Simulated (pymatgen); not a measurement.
# Replacing Ga by In in GaAu: what the powder lines tell

GaAu (space group Pnma, No. 62); a = 6.267 Å, b = 3.421 Å and c = 6.397 Å. Kinematic patterns for neutrons of 1.1545 Å, with 50 % of the Ga atoms replaced at random by In. Each pattern is scaled to its strongest line.

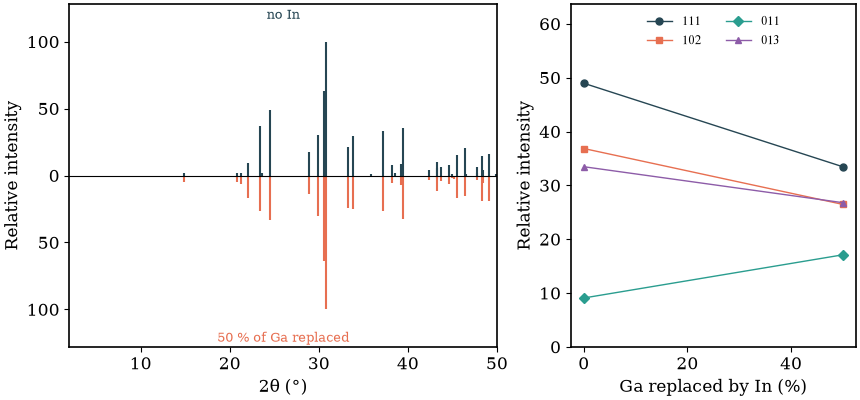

(111) at 24.52° changes most, from 49 % of the strongest line to 33 %. For neutrons Ga has a scattering length of 7.3 fm and In one of 4.1 fm, so the site's average goes to 5.7 fm. The cell was kept fixed, so the lines stay where they are; in a real solid solution the lattice constants would change too and shift them.

Unless a measurement is named, the values are calculated.

What the underlying runs cost (pymatgen, neutron powder pattern, GaAu): 2 runs, 1.9 s each, on 1 thread of Arm Neoverse N1, shared host.
